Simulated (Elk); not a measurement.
## Ca3BiN (Pm-3m): optical spectra by all-electron TDDFT kernels and BSE

Can a cheap TDDFT kernel stand in for the Bethe-Salpeter equation in Ca3BiN (Pm-3m)?

Program: Elk 11.2.3 (patched build). Level of theory: PBEsol with a scissors shift, linear response and BSE, all-electron APW+lo. Results are calculated unless marked as measured.

**1. Set-up**

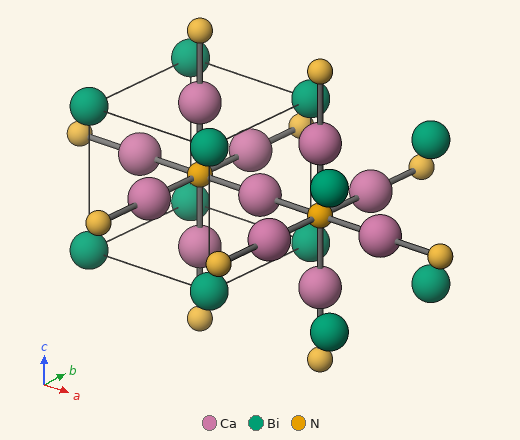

The cell as given, from a free direction (calcium pink, bismuth teal, nitrogen orange). 2×1×1 cells are drawn. Some periodic images of atoms are drawn too.

The cell and positions come from the Crystallography Open Database and are kept as given unless a step says otherwise. Spin-orbit coupling is left out unless a step names it.

**2. Ground state**

elk.in

```
tasks
  0

xctype
  22

rgkmax
  8.5

gmaxvr
  18.0

lmaxapw
  10

lmaxo
  8

nxlo
  2

lorbcnd
  .true.

autolinengy
  .true.

tshift
  .false.

ngridk
  4 4 4

swidth
  0.0005

maxscl
  80

sppath
  './'

avec
  9.2377371876 0.0000000000 0.0000000000
  0.0000000000 9.2377371876 0.0000000000
  0.0000000000 0.0000000000 9.2377371876

atoms
  3
  'Ca.in'
  3
  0.0000000000 0.5000000000 0.5000000000
  0.5000000000 0.0000000000 0.5000000000
  0.5000000000 0.5000000000 0.0000000000
  'Bi.in'
  1
  0.0000000000 0.0000000000 0.0000000000
  'N.in'
  1
  0.5000000000 0.5000000000 0.5000000000
```

Started as:

```bash
> OMP_NUM_THREADS=4 elk > log
```

Numbers of over 12 decimals in the logs are rounded to 6 here.

The log of the run:

```text
┌─────────────────────────┐
│ Elk code version 11.2.3 │
└─────────────────────────┘

All units are atomic (Hartree, Bohr, etc.)

┌─────────────────────────────────────────────────┐
│ Ground-state run starting from atomic densities │
└─────────────────────────────────────────────────┘

Lattice vectors :
   9.237737188       0.000000000       0.000000000
   0.000000000       9.237737188       0.000000000
   0.000000000       0.000000000       9.237737188

Reciprocal lattice vectors :
  0.6801649776       0.000000000       0.000000000
   0.000000000      0.6801649776       0.000000000
   0.000000000       0.000000000      0.6801649776

Unit cell volume      :    788.3095854
Brillouin zone volume :   0.3146609124

Muffin-tin inner radius fraction :   0.1000000000E-01

Nuclei treated as point charges

Species : 1 (Ca)
 parameters loaded from : Ca.in
 name : calcium
 nuclear charge    :   -20.00000000
 electronic charge :    20.00000000
 atomic mass :    73057.72475
 muffin-tin radius :    2.400000000
 number of radial points in muffin-tin :    993
 inner part over the whole radius :   0.9970789793E-02
 number on inner part of muffin-tin    :    698
 approximate nuclear radius :   0.6614485811E-04
 number of mesh points to nuclear radius :    321
 atomic positions (lattice), magnetic fields (Cartesian) :
  1 :   0.00000000  0.50000000  0.50000000    0.00000000  0.00000000  0.00000000
  2 :   0.50000000  0.00000000  0.50000000    0.00000000  0.00000000  0.00000000
  3 :   0.50000000  0.50000000  0.00000000    0.00000000  0.00000000  0.00000000

Species : 2 (Bi)
 parameters loaded from : Bi.in
 name : bismuth
 nuclear charge    :   -83.00000000
 electronic charge :    83.00000000
 atomic mass :    380947.9285
 muffin-tin radius :    2.800000000
 number of radial points in muffin-tin :   1393
 inner part over the whole radius :   0.9976520004E-02
 number on inner part of muffin-tin    :   1001
 approximate nuclear radius :   0.1052171418E-03
 number of mesh points to nuclear radius :    526
 atomic positions (lattice), magnetic fields (Cartesian) :
  1 :   0.00000000  0.00000000  0.00000000    0.00000000  0.00000000  0.00000000

Species : 3 (N)
 parameters loaded from : N.in
 name : nitrogen
 nuclear charge    :   -7.000000000
 electronic charge :    7.000000000
 atomic mass :    25532.65216
 muffin-tin radius :    1.800000000
 number of radial points in muffin-tin :    593
 inner part over the whole radius :   0.9919300552E-02
 number on inner part of muffin-tin    :    407
 approximate nuclear radius :   0.4939692610E-04
 number of mesh points to nuclear radius :    170
 atomic positions (lattice), magnetic fields (Cartesian) :
  1 :   0.50000000  0.50000000  0.50000000    0.00000000  0.00000000  0.00000000

Total number of atoms per unit cell :    5
Total muffin-tin volume :    290.0988544
[...]
Coulomb potential           :     -41269.548193207
 nuclear-nuclear             :     -1694.2637095812
 electron-nuclear            :     -56383.138534097
 Hartree                     :      7569.4688772209
 Madelung                    :     -29873.159269854
 xc potential                :     -668.36365114414
 exchange                    :     -497.09810638020
 correlation                 :     -8.848786
 electron entropic           :    -0.10830031109476E-11
 total energy                :     -23669.904020039

Difference between fixed linearisation and Fermi energies (dlefe) :  -0.1715186910

Density of states at Fermi energy :   0.2000132144E-06
 (states/Hartree/unit cell)

Estimated indirect band gap :   0.2742674548E-01
 from k-point 1 to k-point 1
Estimated direct band gap   :   0.2742674548E-01
 at k-point 1

Charges :
 core                        :    100.0000000
 valence                     :    50.00000000
 interstitial                :    6.975117576
 muffin-tins (core leakage)
  species : 1 (Ca)
   atom 1                    :    18.12675283     ( -0.1983288964E-06)
   atom 2                    :    18.12675283     ( -0.1983288964E-06)
   atom 3                    :    18.12675283     ( -0.1983288964E-06)
  species : 2 (Bi)
[...]
species : 3 (N)
[...]
total in muffin-tins        :    143.0248824
 total calculated charge     :    149.9991414
 total charge                :    150.0000000
 error                       :   0.8586431566E-03

[... loops left out ...]

┌──────────────────┐
│ Loop number : 18 │
└──────────────────┘

Energies :
 Fermi                       :     0.223666
 sum of occupied eigenvalues :     -14581.511822038
 electron kinetic            :      27345.459480757
 core electron kinetic       :      27052.181672072
 Coulomb                     :     -50509.042840537
 Coulomb potential           :     -41261.993819645
 nuclear-nuclear             :     -1694.2637095812
 electron-nuclear            :     -56392.603773072
 Hartree                     :      7577.8246421164
 Madelung                    :     -29878.045930714
 xc potential                :     -664.97748315031
 exchange                    :     -496.80678557058
 correlation                 :     -8.857214
 electron entropic           :    -0.31170512613937E-08
 total energy                :     -23669.247359174

Difference between fixed linearisation and Fermi energies (dlefe) :  -0.1306941341

Density of states at Fermi energy :   0.9082113030E-03
 (states/Hartree/unit cell)

Estimated indirect band gap :   0.1272820286E-01
 from k-point 1 to k-point 1
Estimated direct band gap   :   0.1272820286E-01
 at k-point 1

Charges :
 core                        :    100.0000000
 valence                     :    50.00000000
 interstitial                :    7.471988503
 muffin-tins (core leakage)
  species : 1 (Ca)
[...]
species : 2 (Bi)
   atom 1                    :    81.46224667     (  0.6900781073E-03)
  species : 3 (N)
   atom 1                    :    6.379420281     ( -0.7469771157E-07)
 total in muffin-tins        :    142.5280115
 total calculated charge     :    149.9992209
 total charge                :    150.0000000
 error                       :   0.7790636991E-03

┌──────────────────────────────┐
│ Self-consistent loop stopped │
└──────────────────────────────┘

Warning : core states of species 2 leak from the muffin-tin :   0.6900781073E-03

Wrote STATE.OUT
```

Elapsed: 51 s, on 4 threads of Arm Neoverse V1, shared host; peak memory 0.46 GiB.

Gap 0.35 eV, least direct gap 0.35 eV on this mesh.

**3. TB09 potential**

The TB09 potential is fitted to give wider gaps than a GGA at the cost of a density functional; the difference of the two least direct gaps sets the scissors shift.

Edit elk.in of step 2 so:

```diff
@@ -4,3 +4,3 @@
 xctype
-  22
+  100 208 12
 
@@ -18,9 +18,3 @@
 
-nxlo
-  2
-
 lorbcnd
-  .true.
-
-autolinengy
   .true.
@@ -37,3 +31,12 @@
 maxscl
-  80
+  35
+
+mixtype
+  3
+
+epspot
+  1.e-5
+
+epsengy
+  1.0
```

Started as:

```bash
> OMP_NUM_THREADS=4 elk > log
```

The log of the run:

```text
┌─────────────────────────┐
│ Elk code version 11.2.3 │
└─────────────────────────┘

All units are atomic (Hartree, Bohr, etc.)

┌─────────────────────────────────────────────────┐
│ Ground-state run starting from atomic densities │
└─────────────────────────────────────────────────┘

Lattice vectors :
   9.237737188       0.000000000       0.000000000
   0.000000000       9.237737188       0.000000000
   0.000000000       0.000000000       9.237737188

Reciprocal lattice vectors :
  0.6801649776       0.000000000       0.000000000
[...]
species : 1 (Ca)
[...]
species : 2 (Bi)
   atom 1                    :    81.59386539     (  0.6886705248E-03)
  species : 3 (N)
   atom 1                    :    6.482089288     ( -0.1133135243E-06)
 total in muffin-tins        :    142.7716008
 total calculated charge     :    149.9992214
 total charge                :    150.0000000
 error                       :   0.7786173645E-03

Tran-Blaha '09 constant c :    1.211449243

┌──────────────────────────────┐
│ Self-consistent loop stopped │
└──────────────────────────────┘

Warning : core states of species 2 leak from the muffin-tin :   0.6886705248E-03

Wrote STATE.OUT
[key lines of the parts left out:]
total energy                :     -23162.899436125
```

Elapsed: 2.8 min, on 4 threads; peak memory 0.59 GiB.

Gap 1.03 eV, least direct gap 1.03 eV on this mesh. The potential's own target was not met, but the gap had settled. The shift taken is 0.689 eV.

**4. Shifted mesh for spectra**

Spectra converge faster on a mesh shifted off the symmetry points, so the states are solved again there.

Edit elk.in of step 3 so:

```diff
@@ -4,3 +4,3 @@
 xctype
-  100 208 12
+  22
 
@@ -18,3 +18,9 @@
 
+nxlo
+  2
+
 lorbcnd
+  .true.
+
+autolinengy
   .true.
@@ -31,12 +37,9 @@
 maxscl
-  35
+  80
 
-mixtype
-  3
+vkloff
+  0.05 0.15 0.25
 
-epspot
-  1.e-5
-
-epsengy
-  1.0
+nempty
+  10
```

Started as:

```bash
> OMP_NUM_THREADS=4 elk > log
```

The log of the run:

```text
┌─────────────────────────┐
│ Elk code version 11.2.3 │
└─────────────────────────┘

All units are atomic (Hartree, Bohr, etc.)

┌─────────────────────────────────────────────────┐
│ Ground-state run starting from atomic densities │
└─────────────────────────────────────────────────┘

Lattice vectors :
   9.237737188       0.000000000       0.000000000
   0.000000000       9.237737188       0.000000000
   0.000000000       0.000000000       9.237737188

Reciprocal lattice vectors :
  0.6801649776       0.000000000       0.000000000
[...]
muffin-tins (core leakage)
  species : 1 (Ca)
[...]
species : 2 (Bi)
   atom 1                    :    81.45830096     (  0.6898811716E-03)
  species : 3 (N)
   atom 1                    :    6.379275150     ( -0.7469829510E-07)
 total in muffin-tins        :    142.5250943
 total calculated charge     :    149.9992393
 total charge                :    150.0000000
 error                       :   0.7607042409E-03

┌──────────────────────────────┐
│ Self-consistent loop stopped │
└──────────────────────────────┘

Warning : core states of species 2 leak from the muffin-tin :   0.6898811716E-03

Wrote STATE.OUT
[key lines of the parts left out:]
total energy                :     -23669.248084188
```

It took 3.8 min on 4 threads; peak memory 0.55 GiB; 14 min of CPU time.

Gap 0.54 eV, least direct gap 0.54 eV on this mesh.

**5. Independent particles**

The simplest spectrum: a sum over transitions, no local fields.

Edit elk.in of step 4 so:

```diff
@@ -1,3 +1,4 @@
 tasks
-  0
+  120
+  121
 
@@ -33,8 +34,2 @@
 
-swidth
-  0.0005
-
-maxscl
-  80
-
 vkloff
@@ -44,2 +39,20 @@
   10
+
+swidth
+  0.00551
+
+scissor
+  0.02531
+
+gmaxrf
+  2.5
+
+wplot
+  200 100 0
+  0.0 0.3688
+
+optcomp
+  1 1
+  2 2
+  3 3
```

Started as:

```bash
> OMP_NUM_THREADS=4 elk > log
```

The log of the run:

```text
┌─────────────────────────────────┐
│ Elk code version 11.2.3 started │
└─────────────────────────────────┘

Info(readinput): the functional depends on the density's gradient
 muffin-tin radial points multiplied by    2.00000
 (not where nrmtscf is given)

┌────────────────────┐
│ Current task : 120 │
└────────────────────┘

Info(genpmat): 1 of 64 k-points
Info(genpmat): 2 of 64 k-points
[... further progress lines ...]

Info(writepmat):
 momentum matrix elements written to file PMAT.OUT

┌────────────────────┐
│ Current task : 121 │
└────────────────────┘
Info(dielectric): 2 of 64 k-points
Info(dielectric): 1 of 64 k-points
[... further progress lines ...]

Info(dielectric):
 dielectric tensor written to EPSILON_ij.OUT
 optical conductivity written to SIGMA_ij.OUT
 for components
  i = 1, j = 1
  i = 2, j = 2
  i = 3, j = 3

┌──────────────────┐
│ Elk code stopped │
└──────────────────┘
```

It took 8.1 s on 4 threads; peak memory 0.37 GiB; 30 s of CPU time.

ε(0) = 12.20, tallest peak 14.9 at 4.82 eV.

**6. RPA with local fields**

Local fields come in through the Hartree kernel.

Edit elk.in of step 5 so:

```diff
@@ -1,4 +1,3 @@
 tasks
-  120
-  121
+  320
 
@@ -47,3 +46,3 @@
 gmaxrf
-  2.5
+  1.5
 
@@ -57,2 +56,5 @@
   3 3
+
+fxctype
+  1
```

Started as:

```bash
> OMP_NUM_THREADS=4 elk > log
```

The log of the run:

```text
┌─────────────────────────────────┐
│ Elk code version 11.2.3 started │
└─────────────────────────────────┘

Info(readinput): the functional depends on the density's gradient
 muffin-tin radial points multiplied by    2.00000
 (not where nrmtscf is given)

┌────────────────────┐
│ Current task : 320 │
└────────────────────┘
Info(tddftlr): 1 of 64 k-points
Info(tddftlr): 2 of 64 k-points
[... further progress lines ...]

Info(tddftlr):
 Dielectric tensor written to EPSILON_TDDFT_ij.OUT
 Inverse written to EPSINV_TDDFT_ij.OUT
 Macroscopic part written to EPSM_TDDFT_ij.OUT
 for components
  i = 1, j = 1
  i = 2, j = 2
  i = 3, j = 3

 Faraday angle parameters Δδ and Δβ written to FARADAY.OUT
 MOKE Kerr angle written to KERR_TDDFT.OUT
 Magnetic linear dichroism (MLD) spectrum written to MLD.OUT

 Note that the q-vector is zero and therefore the head of the
 tensor is a 3 × 3 matrix and the wings are 3 × ngrf matrices

┌──────────────────┐
│ Elk code stopped │
└──────────────────┘
```

The job ended after 68 s (4 threads; peak memory 0.41 GiB; 4.4 min of CPU time).

ε(0) = 11.30, tallest peak 12.8 at 5.02 eV.

**7. Bootstrap kernel**

The bootstrap kernel is long-ranged and tied to the screening, and can bind an exciton.

Edit elk.in of step 6 so:

```diff
@@ -58,3 +58,3 @@
 fxctype
-  1
+  210
```

Started as:

```bash
> OMP_NUM_THREADS=4 elk > log
```

The log of the run:

```text
┌─────────────────────────────────┐
│ Elk code version 11.2.3 started │
└─────────────────────────────────┘

Info(readinput): the functional depends on the density's gradient
 muffin-tin radial points multiplied by    2.00000
 (not where nrmtscf is given)

┌────────────────────┐
│ Current task : 320 │
└────────────────────┘
Info(tddftlr): 1 of 64 k-points
Info(tddftlr): 2 of 64 k-points
[... further progress lines ...]
Info(tddftlr): done 10 bootstrap iterations
 head of matrix v⁻¹⸍² f_xc v⁻¹⸍² :   0.7720841848E-01
  multiplied by -4π gives α :  -0.9702296012

Info(tddftlr):
 Dielectric tensor written to EPSILON_TDDFT_ij.OUT
 Inverse written to EPSINV_TDDFT_ij.OUT
 Macroscopic part written to EPSM_TDDFT_ij.OUT
 for components
  i = 1, j = 1
  i = 2, j = 2
  i = 3, j = 3

 Faraday angle parameters Δδ and Δβ written to FARADAY.OUT
 MOKE Kerr angle written to KERR_TDDFT.OUT
 Magnetic linear dichroism (MLD) spectrum written to MLD.OUT

 Note that the q-vector is zero and therefore the head of the
 tensor is a 3 × 3 matrix and the wings are 3 × ngrf matrices

┌──────────────────┐
│ Elk code stopped │
└──────────────────┘
```

It took 68 s on 4 threads; peak memory 0.41 GiB; 4.4 min of CPU time.

ε(0) = 12.09, tallest peak 12.5 at 4.97 eV.

**8. Adiabatic LDA kernel**

A local kernel lacks the 1/q² term that binds excitons in a solid.

Edit elk.in of step 7 so:

```diff
@@ -58,3 +58,3 @@
 fxctype
-  210
+  3
```

Started as:

```bash
> OMP_NUM_THREADS=4 elk > log
```

The log of the run:

```text
┌─────────────────────────────────┐
│ Elk code version 11.2.3 started │
└─────────────────────────────────┘

Info(readinput): the functional depends on the density's gradient
 muffin-tin radial points multiplied by    2.00000
 (not where nrmtscf is given)

┌────────────────────┐
│ Current task : 320 │
└────────────────────┘
Info(tddftlr): 1 of 64 k-points
Info(tddftlr): 2 of 64 k-points
[... further progress lines ...]

Info(tddftlr):
 Dielectric tensor written to EPSILON_TDDFT_ij.OUT
 Inverse written to EPSINV_TDDFT_ij.OUT
 Macroscopic part written to EPSM_TDDFT_ij.OUT
 for components
  i = 1, j = 1
  i = 2, j = 2
  i = 3, j = 3

 Faraday angle parameters Δδ and Δβ written to FARADAY.OUT
 MOKE Kerr angle written to KERR_TDDFT.OUT
 Magnetic linear dichroism (MLD) spectrum written to MLD.OUT

 Note that the q-vector is zero and therefore the head of the
 tensor is a 3 × 3 matrix and the wings are 3 × ngrf matrices

┌──────────────────┐
│ Elk code stopped │
└──────────────────┘
```

It took 76 s on 4 threads; peak memory 0.41 GiB.

ε(0) = 11.44, tallest peak 13.0 at 4.97 eV.

**9. Inverse dielectric matrix**

The static inverse dielectric matrix screens the electron-hole attraction in the next steps.

Edit elk.in of step 8 so:

```diff
@@ -1,3 +1,3 @@
 tasks
-  320
+  180
 
@@ -46,3 +46,3 @@
 gmaxrf
-  1.5
+  2.5
 
@@ -56,5 +56,2 @@
   3 3
-
-fxctype
-  3
```

Started as:

```bash
> OMP_NUM_THREADS=4 elk > log
```

The log of the run:

```text
┌─────────────────────────────────┐
│ Elk code version 11.2.3 started │
└─────────────────────────────────┘

Info(readinput): the functional depends on the density's gradient
 muffin-tin radial points multiplied by    2.00000
 (not where nrmtscf is given)

┌────────────────────┐
│ Current task : 180 │
└────────────────────┘

Info(epsinv): 1 of 10 q-points
Info(epsinv): 2 of 10 q-points
[... further progress lines ...]

Info(writeepsinv):
 inverse RPA dielectric function, ϵ⁻¹(G,G',q,w), written to EPSINV.OUT

┌──────────────────┐
│ Elk code stopped │
└──────────────────┘
```

It took 38 min on 4 threads; peak memory 0.42 GiB; 2.5 h of CPU time.

**10. BSE**

Light makes an electron and a hole together. The Bethe-Salpeter equation adds their screened attraction and their exchange, in a window of bands around the gap.

Edit elk.in of step 9 so:

```diff
@@ -1,3 +1,5 @@
 tasks
-  180
+  185
+  186
+  187
 
@@ -57,2 +59,8 @@
 
+nvbse
+  4
+
+ncbse
+  4
+
 sppath
```

Started as:

```bash
> OMP_NUM_THREADS=4 elk > log
```

The log of the run:

```text
┌─────────────────────────────────┐
│ Elk code version 11.2.3 started │
└─────────────────────────────────┘

Info(readinput): the functional depends on the density's gradient
 muffin-tin radial points multiplied by    2.00000
 (not where nrmtscf is given)

┌────────────────────┐
│ Current task : 185 │
└────────────────────┘

Info(writehmlbse): setting up BSE Hamiltonian matrix
Info(hmlxbse): 1 of 64 k-points
Info(hmlxbse): 2 of 64 k-points
[... further progress lines ...]

Info(writehmlbse): BSE Hamiltonian matrix written to HMLBSE.OUT

┌────────────────────┐
│ Current task : 186 │
└────────────────────┘
Info(writeevbse): diagonalising the BSE Hamiltonian matrix

Info(writeevbse):
 BSE eigenvectors and eigenvalues written to EVBSE.OUT
 BSE eigenvalues written to EIGVAL_BSE.OUT

┌────────────────────┐
│ Current task : 187 │
└────────────────────┘

Info(dielectric_bse):
 dielectric tensor written to EPSILON_BSE_ij.OUT
 for components
  i = 1, j = 1
  i = 2, j = 2
  i = 3, j = 3

┌──────────────────┐
│ Elk code stopped │
└──────────────────┘
```

Wall time 5.6 min (4 threads); peak memory 0.44 GiB; 25 min of CPU time.

ε(0) = 10.94, tallest peak 12.4 at 3.16 eV; lowest state 1.064 eV.

The ε₂, BSE has structure finer than the step of the table below, so its rows give means over 1 eV, whole bins alone (the curve runs from 0 to 9.99 eV). Peaks (eV: height): 1.1: 8.60, 3.2: 12.4.

Broadening 0.15 eV; scissors 0.69 eV from TB09; shifted mesh; transition window only; mean of xx, yy and zz. Limits: finite bands, cutoff and mesh; exciton not shown settled in the k mesh. Table of ε₂, BSE by photon energy; means over each step:

```csv
photon energy (eV),"ε₂, BSE"
1,4.27
2,7.72
3,10.8
4,9.68
5,4.84
6,0.510
7,0.153
8,0.0791
9,0.0482
```

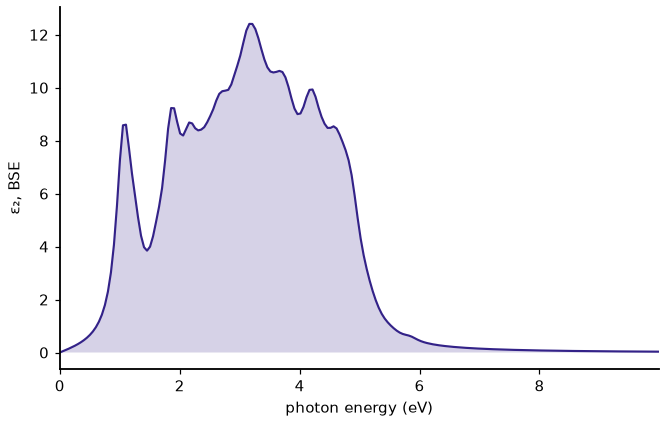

ε₂, BSE against photon energy.

[end of part 1 of 2]

[Paths, hosts, dates, memory and timing lines, banners, echoed tables and standing remarks are left out of the program output.]

[Logs are printed without paths, hosts, clocks, repeated set-up lines and the standing remarks that a program may print on its own settings, such as how far it seeks lower states.]

[Runs of the session that timed out or met a known fault of the program may be left out.]

[Hosts, paths, dates, database ids (printed as entryN), source tags and the programs' standing remarks are cut or masked in the printed files.]
